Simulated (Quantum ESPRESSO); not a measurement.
Consider CaTiO3 (perovskite at 1598 K, I4/mcm).

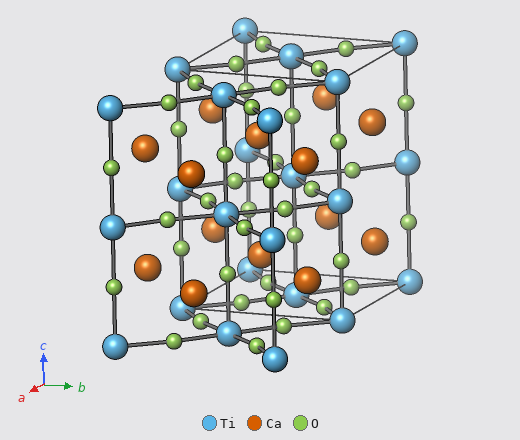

The structure (titanium blue, calcium orange, oxygen green). 2×1×1 conventional cells are drawn. Some periodic images of atoms are drawn too.

```
CELL_PARAMETERS angstrom
-2.74920 2.74920 3.89140
2.74920 -2.74920 3.89140
2.74920 2.74920 -3.89140
ATOMIC_POSITIONS crystal
Ti 0.50000 0.50000 0.00000
Ti 0.00000 0.00000 0.00000
Ca 0.25000 0.75000 0.50000
Ca 0.75000 0.25000 0.50000
O 0.77160 0.72840 0.50000
O 0.27160 0.77160 0.04320
O 0.22840 0.27160 0.50000
O 0.72840 0.22840 0.95680
O 0.75000 0.75000 0.00000
O 0.25000 0.25000 0.00000
```

Absorber: atom 5, with 2 Ti at 1.95 Å (bent, 170°, site symmetry m2m). Method: Quantum ESPRESSO XSpectra, PBEsol, full core hole (charged cell), 10-atom cell with 5.5 Å between holes, 6×6×6 k points, dipole transitions, Lorentzian half width 0.3 eV up to 4 eV, rising linearly to 2.5 eV at 25 eV (counted from xe0, 0.8 eV below the zero used here).

**Question.** What does the O K edge look like?

Main maxima up to 24 eV above the zero (height): 1.3 eV (1.46), 4.8 eV (2.16), 13.5 eV (1.30) and 20.6 eV (0.83). A K edge sees empty p states; the first features are O p mixed into the empty d states of the Ti neighbours, and the broad ones above probably into the cations' higher empty bands. The total-energy difference plus the lowest empty eigenvalue puts the zero at 535.50 eV. One term is added: -8.91 eV, since the hole is spin-paired here and a spin-polarised one costs that much less in the free atom (computed apart). The photon energy is then 526.59 eV. The functional and the charged cell's background leave an error in such absolute values: in the free atom PBEsol prices this hole 2.1 eV below PBE (computed apart), and PBE is itself good to a few eV.

The O K spectrum (energy from the lowest empty level; intensity scaled to a mean of 1 over the first 20 eV; the points at xe0, where the cut of filled states can leave a spike, are interpolated; polarised curves are means over the symmetry-equivalent atoms):

| E (eV) | isotropic | ε ⊥ c | ε ∥ c |
| --- | --- | --- | --- |
| -2.0 | 0.04 | 0.04 | 0.04 |
| -0.5 | 0.10 | 0.09 | 0.12 |
| 1.0 | 1.01 | 0.82 | 1.39 |
| 2.5 | 0.60 | 0.64 | 0.51 |
| 4.0 | 1.38 | 1.56 | 1.04 |
| 5.5 | 1.50 | 1.68 | 1.16 |
| 7.0 | 0.73 | 0.69 | 0.83 |
| 8.5 | 0.85 | 0.73 | 1.08 |
| 10.0 | 1.00 | 0.89 | 1.21 |
| 11.5 | 1.04 | 1.06 | 1.00 |
| 13.0 | 1.26 | 1.49 | 0.81 |
| 14.5 | 1.18 | 1.39 | 0.75 |
| 16.0 | 0.84 | 0.89 | 0.76 |
| 17.5 | 0.75 | 0.70 | 0.84 |
| 19.0 | 0.77 | 0.68 | 0.96 |
| 20.5 | 0.83 | 0.73 | 1.02 |
| 22.0 | 0.78 | 0.73 | 0.89 |
| 23.5 | 0.70 | 0.69 | 0.72 |
| 25.0 | 0.62 | 0.62 | 0.63 |
| 26.5 | 0.60 | 0.59 | 0.61 |
| 28.0 | 0.62 | 0.61 | 0.64 |
| 29.5 | 0.65 | 0.65 | 0.66 |
| 31.0 | 0.68 | 0.68 | 0.68 |

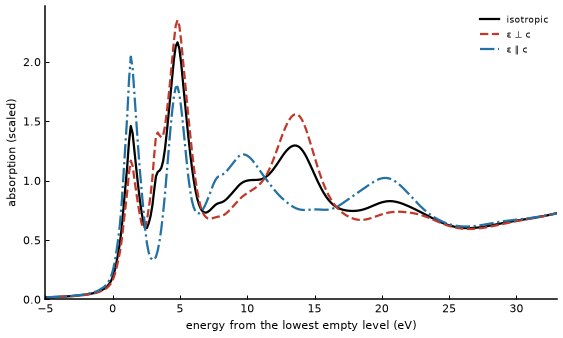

The O K edge.

The crystal has 2 inequivalent O sites and not all are shown here, while a measurement adds them all. The holes are only 5.5 Å apart, so the shape is probably not converged with cell size; no larger cell was run here. The structure is a published determination, not relaxed.

Measured cost of this study's runs, whether or not they are used above (PBEsol, CaTiO3, 10 atoms, cutoff 52 Ry), on shared hosts:

| program | run | k-mesh | core hole | hardware | wall time |
| --- | --- | --- | --- | --- | --- |
| Quantum ESPRESSO's pw.x | SCF | 7×7×7 | – | 4 MPI ranks of AMD EPYC 9R45 (Zen 5) | 2.8 min |
| Quantum ESPRESSO's pw.x | SCF | 5×5×5 | FCH | 4 MPI ranks of AMD EPYC 9R45 (Zen 5) | 48 s |
| Quantum ESPRESSO's xspectra.x | a stored spectrum broadened anew | 6×6×6 | FCH | 1 thread of AMD EPYC 9R45 (Zen 5) | 4.4 s |

Each time is that of one step. Some steps read the files of earlier runs, which need not all be listed here.

[Banner, clock and machine lines of the logs are left out without a mark of their own.]

[Logs are printed without paths, hosts, clocks, repeated set-up lines and the standing remarks that a program may print on its own settings, such as how far it seeks lower states.]

[Hosts, paths, dates, database ids (printed as entryN), source tags and the programs' standing remarks are cut or masked in the printed files.]

[Lists of maxima count a maximum above −3 eV only where it reaches 4 % of the highest in the window and stands out from its surroundings by 2 % of it (1.5 % where it reaches 55 %); shoulders and weaker maxima are passed over, and of the rest the first, up to two pre-edge ones and the few strongest are named.]

[This study's Quantum ESPRESSO runs used version 7.5.]
